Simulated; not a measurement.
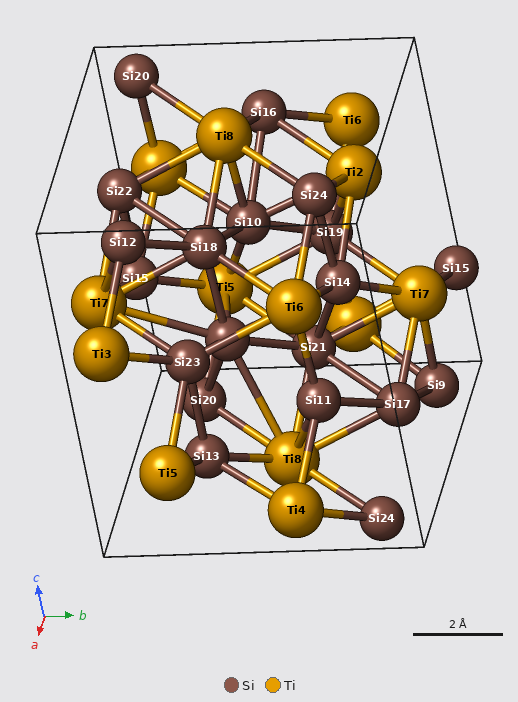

The input geometry (ball-and-stick view of the cell of the calculation, seen at an oblique angle; atoms are numbered from 1 in the order of the input).

# Single-point calculation of Ti7Si17

System: Ti7Si17 (defect cell, 24 atoms in the cell).
Method: DFT, PBEsol, plane waves, PAW, no spin polarisation.

The structure derives from an entry of the Crystallography Open Database. Figures and captions count atoms from 1; the log counts them from 0 in places.

### Output
```
Engine: dft, aarch64-unknown-linux-gnu
Pseudopotentials: kind: paw
Pseudopotential: Si, paw, valence charge 4, recommended cutoff 420 eV (normal), Si.paw
Pseudopotential: Ti, paw, valence charge 12, recommended cutoff 420 eV (normal), Ti.paw
Functional definition: PBEsol
  exchange = pbesol_x
  correlation = pbesol_c
Crystal: 24 atoms, lattice volume = 331.019 Å³
Basis set: ecut = 420 eV, 6473 PW (Γ), exchange–correlation on 108×108×108 points (8 copies of the dense FFT grid, shifted against one another)
Bands: 100, of which v1, the nominal top of the filled ones, is band 76 counted from 1 (75 counted from 0)
Symmetry: 4 space group operations
Space group: I222 (ITA 23), of the structure as read, at distance tolerance 6.9e-5 Å
k-points: 27 of 125 (time reversal used)
Non-local potential: Si, projectors of the file, l = 0: 2, l = 1: 2, l = 2: 2
Non-local potential: Ti, projectors of the file, l = 0: 3, l = 1: 2, l = 2: 3, l = 3: 1
PAW form: soft (Blöchl's): semilocal exchange-correlation on the pseudo side does not see the compensation charge
PAW frozen core: Si, regenerated for the run's functional, and the local potential with it (the file was generated under x = pbe(κ = 0.804, μ = 0.2195149727645171), c = pbe(β = 0.06672455060314922))
PAW frozen core: Ti, regenerated for the run's functional, and the local potential with it (the file was generated under x = pbe(κ = 0.804, μ = 0.2195149727645171), c = pbe(β = 0.06672455060314922))
PAW one-centre angular grid: Si, 110 points (default); XC on 64 Gauss nodes
PAW one-centre angular grid: Ti, 590 points (default); XC on 64 Gauss nodes
Initial density: superposition of atomic densities (neutral atoms: chi_scale 0, normalization atom), corrected by the library's trained network
Initial wavefunctions: pseudopotential atomic-orbital guess
Functional: x = pbesol(κ = 0.804, μ = 0.12345679012345678), c = pbesol(β = 0.046)
SCF iter   1: F=—  HF=-27894.664848 eV  |F-HF|=—  |Δ(HF+E_count)|=         —  Δρ=4.94e-3  dr2=1.61e-1  ethr=1.77e-3  ⟨swp⟩=7.1  Hψ=12413  notcnv=0  defer=3
preconditioner: auto → Kerker (q_TF=auto, 2.396 Å⁻¹)  [metal: Δε(μ)=0.049 eV  Ē_g=6.641 eV  σ=0.100 eV  W_gap=0.26  n_scr=74 (ndim 8)  ℏωp=20.0 eV  f_vac=0.000  D(μ)=9.81/eV (n_scr^D=66)]
SCF iter   2: F=—  HF=-27894.648291 eV  |F-HF|=—  |Δ(HF+E_count)|=   1.66e-2  Δρ=2.77e-3  dr2=4.50e-2  ethr=1.06e-4  ⟨swp⟩=1.1  Hψ=3107  notcnv=0  defer=4
SCF iter   3: F=—  HF=-27894.640859 eV  |F-HF|=—  |Δ(HF+E_count)|=   7.43e-3  Δρ=5.26e-4  dr2=1.70e-3  ethr=2.96e-5  ⟨swp⟩=2.1  Hψ=3120  notcnv=0  defer=4
SCF iter   4: F=—  HF=-27894.640556 eV  |F-HF|=—  |Δ(HF+E_count)|=   3.03e-4  Δρ=1.27e-4  dr2=7.15e-5  ethr=1.12e-6  ⟨swp⟩=2.0  Hψ=3117  notcnv=0  defer=4
SCF iter   5: F=—  HF=-27894.640432 eV  |F-HF|=—  |Δ(HF+E_count)|=   1.23e-4  Δρ=3.06e-5  dr2=3.17e-6  ethr=4.70e-8  ⟨swp⟩=2.1  Hψ=3539  notcnv=0  defer=4
SCF iter   6: F=—  HF=-27894.640432 eV  |F-HF|=—  |Δ(HF+E_count)|=   4.80e-7  Δρ=6.77e-6  dr2=2.15e-7  ethr=2.09e-9  ⟨swp⟩=2.0  Hψ=3146  notcnv=0  defer=4
SCF iter   7: F=-27894.640432 eV  HF=-27894.640432 eV  |F-HF|=9.60e-10  |Δ(HF+E_count)|=   3.95e-8  Δρ=8.54e-7  dr2=1.84e-9  ethr=6.58e-11  ⟨swp⟩=11.3  Hψ=11918  notcnv=0
SCF 1 converged in 7 iterations: F = -27894.640432 eV  dr2 = 1.84e-9
  greatest PAW one-centre occupation: 0.999 electrons in one spin orbital (limit 2), on the Ti atom at site 1 (counted from 0), in its partial waves of l = 0
```

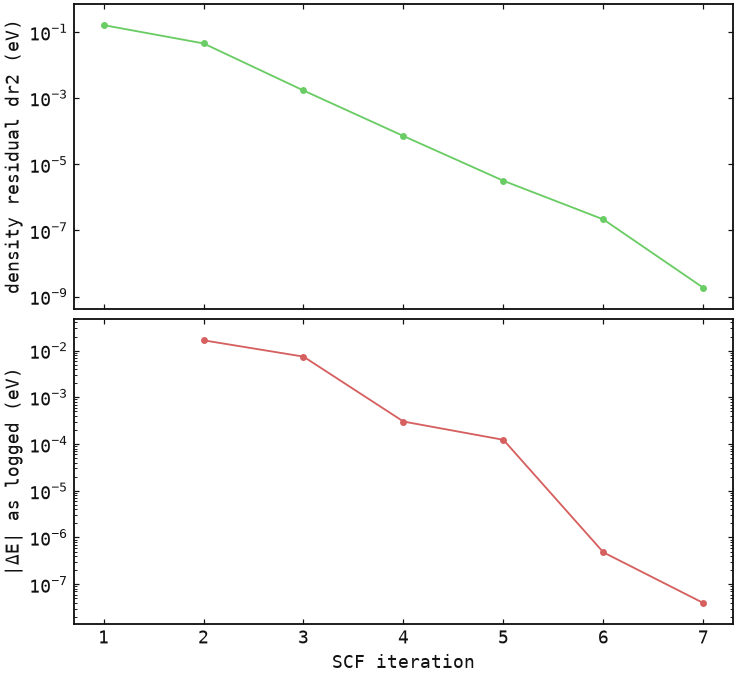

Convergence of the self-consistent field: density residual dr2 and size of the energy change against the SCF iteration. The residual falls at every step.

```
SCF converged after 7 iterations
Free energy (F): -27894.640432 eV
Harris-Foulkes:  -27894.640432 eV  (|F-HF|=9.60e-10)
Internal energy: -27894.589754 eV  (E = F + TS)
E sigma→0 (E₀):  -27894.615093 eV
Entropy (-TS):   -0.050678 eV (-2.112 meV/atom)
Fermi energy:    12.661736 eV
--- Per-component energies (eV) ---
  E_band       = -666.359980
  E_kinetic    = 2655.117753
  E_local      = -7442.840510  (includes V_loc(G=0)·N_el)
  E_nonlocal   = 497.712371
  E_hartree    = 3278.214048
  E_xc         = -1643.479527
  E_vxc        = -1695.285560  (∫ρ·V_xc dr)
  E_paw        = -15638.968106  (= ΣΔE_a)
  E_vpaw       = -1237.491205  (= ΣTr[D̂ρ^β])
  E_aug_tail   = 0.000835  (compensation charges beyond the density's cutoff)
  E_ewald      = -9601.858839
  E_core_change = 1.512221  (= ΣΔE_core)
  E_smearing   = -0.050678  (= −TS)
  E_closure    = -0.000000  (closes the sum)
  Σ components = -27894.640432   (vs F -27894.640432, Δ=0.00e0)
--- Forces (eV/Å), atoms counted from 1 ---
  atom   1  Si    -0.00000000     0.00000000    -0.00000000
  atom   2  Ti     0.00000000     0.00000000     0.00000000
  atom   3  Ti    -0.02175846     0.00000000    -0.00000000
  atom   4  Ti     0.02175846     0.00000000     0.00000000
  atom   5  Ti     0.02217724    -0.00880998    -0.01263269
  atom   6  Ti     0.02217724     0.00880998     0.01263269
  atom   7  Ti    -0.02217724    -0.00880998     0.01263269
  atom   8  Ti    -0.02217724     0.00880998    -0.01263269
  atom   9  Si     0.00861075     0.00605571     0.00079716
  atom  10  Si    -0.00861075     0.00605571    -0.00079716
  atom  11  Si     0.00000000    -0.00958656     0.00000000
  atom  12  Si    -0.00000000     0.01376711     0.00000000
  atom  13  Si     0.00861075    -0.00605571    -0.00079716
  atom  14  Si    -0.00861075    -0.00605571     0.00079716
  atom  15  Si     0.00000000     0.00958656    -0.00000000
  atom  16  Si     0.00000000    -0.01376711    -0.00000000
  atom  17  Si    -0.00154156     0.01456993     0.00483057
  atom  18  Si    -0.01031610     0.00218690    -0.00174499
  atom  19  Si     0.00154156     0.01456993    -0.00483057
  atom  20  Si     0.01031610     0.00218690     0.00174499
  atom  21  Si    -0.01031610    -0.00218690     0.00174499
  atom  22  Si    -0.00154156    -0.01456993    -0.00483057
  atom  23  Si     0.01031610    -0.00218690    -0.00174499
  atom  24  Si     0.00154156    -0.01456993     0.00483057
  max |Σ_I F_I| component: 2.34e-17 eV/Å
--- Band table (eV; the first three rows and the last of 27) ---
  k-point 0: bands = ["-43.3834", "-43.3783", "-43.3783", "-43.3782", "-43.3656", "-43.2842", "-43.2829", "-19.9148", "-19.9029", "-19.8938", "-19.8823", "-19.8705", "-19.8582", "-19.8383", "-19.8339", "-19.8321", "-19.8173", "-19.8045", "-19.7745", "-19.7729", "-19.7683", "-19.7657", "-19.7240", "-19.7198", "-19.7154", "-19.7025", "-19.7003", "-19.6868", "-0.4598", "2.3308", "2.3547", "2.4643", "2.5028", "2.6899", "3.4096", "3.4850", "3.4981", "3.7194", "4.5134", "4.5730", "4.6656", "5.8240", "6.8085", "6.8702", "6.9945", "7.5015", "7.5119", "8.4371", "8.7184", "9.0786", "9.5945", "9.6902", "9.7538", "9.7652", "9.8447", "9.9016", "10.0534", "10.0826", "10.1634", "10.2957", "10.5364", "10.6252", "10.7428", "10.7802", "10.8818", "10.9485", "11.0448", "11.0639", "11.0930", "11.2416", "11.3676", "11.4065", "11.7441", "11.7940", "11.8340", "11.9321", "12.2710", "12.6929", "13.4726", "13.6522", "13.6704", "14.0567", "14.2510", "14.2868", "14.4200", "14.6286", "14.6605", "14.8092", "14.8285", "15.1370", "15.3763", "15.4875", "15.5183", "15.5791", "15.6266", "15.6599", "15.7238", "15.8268", "15.8338", "15.9408"]
  k-point 1: bands = ["-43.3831", "-43.3785", "-43.3784", "-43.3782", "-43.3655", "-43.2841", "-43.2830", "-19.9127", "-19.9032", "-19.8939", "-19.8827", "-19.8675", "-19.8577", "-19.8455", "-19.8332", "-19.8267", "-19.8209", "-19.8049", "-19.7779", "-19.7684", "-19.7675", "-19.7639", "-19.7260", "-19.7229", "-19.7124", "-19.7018", "-19.6998", "-19.6896", "-0.3162", "1.6614", "2.1679", "2.3796", "2.7430", "2.8207", "2.9042", "3.5403", "3.8978", "4.3458", "4.5079", "4.8804", "5.2717", "5.3953", "6.5038", "6.6895", "6.9743", "7.8451", "7.9673", "8.2792", "8.5086", "8.6746", "8.9779", "9.0667", "9.3776", "9.5805", "9.8021", "10.0110", "10.0602", "10.1201", "10.2793", "10.3587", "10.5098", "10.6394", "10.7095", "10.7776", "10.8911", "10.9564", "11.1066", "11.1586", "11.2832", "11.3182", "11.5077", "11.6052", "11.7181", "11.8798", "11.9816", "12.4460", "12.4915", "12.6536", "13.4756", "13.5379", "13.7940", "13.9351", "14.0551", "14.1988", "14.4934", "14.5918", "14.7403", "14.8903", "15.0123", "15.1827", "15.3298", "15.4121", "15.4648", "15.5361", "15.6083", "15.6948", "15.7479", "15.8298", "15.8874", "16.0025"]
  k-point 2: bands = ["-43.3826", "-43.3789", "-43.3786", "-43.3783", "-43.3654", "-43.2838", "-43.2833", "-19.9083", "-19.9046", "-19.8944", "-19.8830", "-19.8597", "-19.8560", "-19.8518", "-19.8416", "-19.8241", "-19.8199", "-19.8051", "-19.7782", "-19.7708", "-19.7623", "-19.7603", "-19.7289", "-19.7276", "-19.7059", "-19.7004", "-19.6996", "-19.6965", "0.0935", "0.8315", "2.0931", "2.2511", "2.4531", "2.6451", "3.4314", "3.6635", "4.1196", "4.2763", "4.9323", "5.4913", "5.7505", "5.8191", "6.4691", "6.5751", "6.8922", "7.0981", "7.6105", "8.1078", "8.3250", "8.4969", "8.6582", "8.8539", "8.9607", "9.3034", "9.4802", "9.6248", "9.9082", "10.2526", "10.3456", "10.4763", "10.5436", "10.6429", "10.8970", "10.9925", "11.0667", "11.1277", "11.2362", "11.2542", "11.4734", "11.5596", "11.6533", "11.7145", "11.8541", "11.9613", "12.1080", "12.3480", "12.5106", "12.9179", "12.9757", "13.6407", "13.7915", "13.8762", "14.0480", "14.3268", "14.5330", "14.7158", "14.8870", "14.9212", "15.1219", "15.2340", "15.2646", "15.3254", "15.3854", "15.5103", "15.5307", "15.6255", "15.7348", "15.7728", "15.8438", "15.9804"]
  k-point 26: bands = ["-43.3823", "-43.3794", "-43.3784", "-43.3783", "-43.3654", "-43.2843", "-43.2829", "-19.9093", "-19.9033", "-19.8913", "-19.8839", "-19.8670", "-19.8630", "-19.8349", "-19.8276", "-19.8271", "-19.8199", "-19.8040", "-19.7763", "-19.7761", "-19.7714", "-19.7666", "-19.7259", "-19.7240", "-19.7154", "-19.7043", "-19.6996", "-19.6886", "0.4674", "1.3525", "1.6930", "1.6930", "1.7572", "1.7767", "4.1000", "4.2355", "4.4513", "4.9607", "5.1800", "5.5789", "6.0119", "6.4934", "6.5420", "6.6781", "6.8054", "7.0523", "7.4443", "7.9739", "8.0382", "8.1039", "8.1457", "8.3128", "8.4578", "9.2020", "9.3054", "9.5535", "9.7001", "9.7972", "9.9286", "10.0431", "10.2555", "10.2959", "10.4305", "10.6369", "10.7056", "10.8481", "11.4561", "11.6091", "11.7189", "11.7234", "12.1996", "12.4312", "12.5054", "12.6211", "12.6364", "13.1998", "13.2341", "13.2488", "13.3274", "13.6505", "13.8475", "13.9178", "13.9833", "14.0802", "14.2343", "14.7026", "14.7612", "14.8819", "14.9845", "15.0115", "15.1897", "15.3433", "15.4324", "15.4668", "15.5649", "15.6317", "15.7955", "15.8270", "15.8515", "15.9625"]
```

This output came from the following input.

### Input
```yaml
crystal:
  lattice:
    - [4.7617560837, 4.0910612951, 4.2480470635]
    - [-4.7617560837, 4.0910612951, -4.2480470635]
    - [-4.7617560837, -4.0910612951, 4.2480470635]
  atoms:
    - { symbol: Si, position: [0.5, 0.375, 0.375] }
    - { symbol: Ti, position: [0.5, 0.875, 0.875] }
    - { symbol: Ti, position: [1.0, 0.1237873709, 0.6237873709] }
    - { symbol: Ti, position: [0.0, 0.6262126291, 0.1262126291] }
    - { symbol: Ti, position: [1.003407397, 0.2528897118, 0.2541846499] }
    - { symbol: Ti, position: [0.996592603, 0.7507772529, 0.7494823148] }
    - { symbol: Ti, position: [0.4987050619, 0.9992227471, 0.4958153501] }
    - { symbol: Ti, position: [0.5012949381, 0.4971102882, 1.0005176852] }
    - { symbol: Si, position: [0.3298761659, 0.9434018335, 0.1164426304] }
    - { symbol: Si, position: [0.3269592031, 0.4634335355, 0.6335573696] }
    - { symbol: Si, position: [0.8479454525, 0.7229454525, 0.375] }
    - { symbol: Si, position: [0.8417963116, 0.2167963116, 0.875] }
    - { symbol: Si, position: [0.6701238341, 0.2865664645, 0.1135256676] }
    - { symbol: Si, position: [0.6730407969, 0.8065981665, 0.6364743324] }
    - { symbol: Si, position: [0.1520545475, 0.0270545475, 0.375] }
    - { symbol: Si, position: [0.1582036884, 0.5332036884, 0.875] }
    - { symbol: Si, position: [0.6617159069, 0.9102730309, 0.2497011129] }
    - { symbol: Si, position: [0.6625345024, 0.4117571913, 0.7513145447] }
    - { symbol: Si, position: [0.1605719181, 0.662014794, 0.5002988871] }
    - { symbol: Si, position: [0.1604426467, 0.1612199577, 0.9986854553] }
    - { symbol: Si, position: [0.3374654976, 0.5887800423, 0.249222689] }
    - { symbol: Si, position: [0.3382840931, 0.087985206, 0.7485571241] }
    - { symbol: Si, position: [0.8395573533, 0.3382428087, 0.500777311] }
    - { symbol: Si, position: [0.8394280819, 0.8397269691, 1.0014428759] }
basis:
  ecutwfc: 420
  xc_grid: 2
kpoints:
  mp_grid: { grid: [5, 5, 5], shift: [0.0, 0.0, 0.0] }
hamiltonian:
  xc: pbesol
scf:
  occupations: { method: gaussian, width: 0.1 }
  algorithm: density_mixing
output:
  forces: true
  eigenvalues: true
```

Run as:
```bash
dft run input.yaml --threads 4 --pin off --max-ram 10240MiB --backend cpu --events-out ev --progress --plain --runs-dir out
```

### Summary

| quantity | value |
| --- | --- |
| outcome | converged |
| electrons treated | 152 |
| free energy | −27894.6404 eV |
| Fermi energy | 12.662 eV |
| gap on the k-point mesh | none (metallic) |
| largest force (length of the vector) | 0.027 eV/Å |
| hardware | 4 threads of Arm Neoverse V1, 24 GiB of memory available, shared host |
| wall time | 29 s (CPU time 1.9 min) |
| peak memory | 1.4 GiB |

### Remarks

Settings chosen away from the usual ones: scf.algorithm set to density_mixing.
